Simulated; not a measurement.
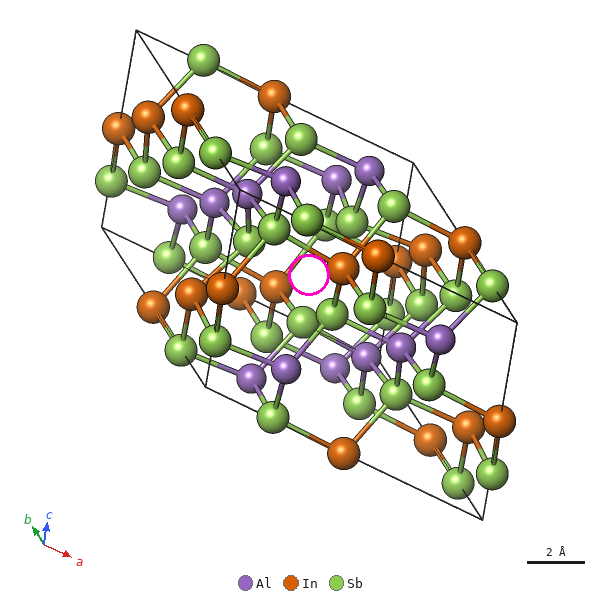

The figure gives a ball-and-stick picture of the atoms, viewed from a general direction. Lines trace the edges of the supercell. The host is AlInSb₂, in a cell of 32 sites, and the cell carries a charge of -3. A ring marks the defect's site.

**Name the defect and give its surroundings.**

An indium vacancy. Around the empty site lie four Sb at about 2.5 Å.

Level of theory and settings: DFT PBE, scalar-relativistic, plane waves, PAW, plane waves up to 420 eV, k-grid 2×2×2, Gaussian smearing of 0.02 eV, collinear spins.

**Does a spin moment come with the defect?**

No net moment.

The atoms were relaxed in the host's cell with DFT PBE, scalar-relativistic, plane waves, PAW.

Cost: the PBE relaxation behind this (31 atoms in its input) took 70 s of wall time on 4 threads of AMD EPYC 9R45 (Zen 5), with a peak memory of 4.6 GiB. The machine was shared with other jobs. The program was a development build.
